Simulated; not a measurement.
# Band structure of GaCuSe₂

GaCuSe₂ in the tetragonal space group I4̄2d; a = 5.609 Å and c = 11.094 Å. The plot shows bands calculated with the r²SCAN functional and spin–orbit coupling (a plane-wave cutoff of 500 eV and 8 × 8 × 8 k-points). Zero is the top of the valence band.

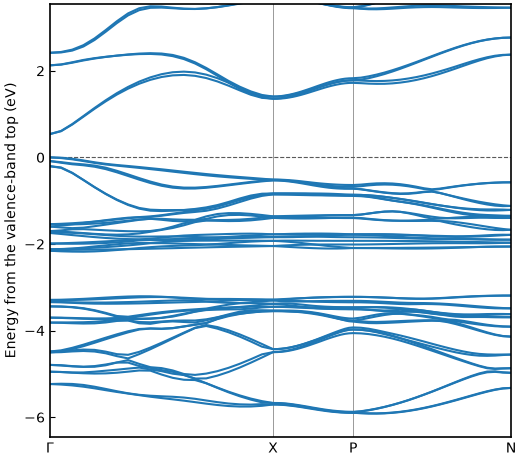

Both band edges lie at Γ on this path. The smallest gap on the path, 0.54 eV, is a vertical one to within 0.01 eV.

| point | highest filled (eV) | lowest empty (eV) | difference (eV) |
| --- | --- | --- | --- |
| Γ | 0.00 | 0.54 | 0.54 |
| X | −0.51 | 1.35 | 1.87 |
| P | −0.64 | 1.72 | 2.36 |
| N | −0.58 | 2.37 | 2.95 |

Measured cost: 19 min on 4 threads of Arm Neoverse N1, shared host (SCF and bands, r2SCAN, spin-orbit, GaCuSe2, 8 atoms, k-mesh 8×8×8, cutoff 500 eV).
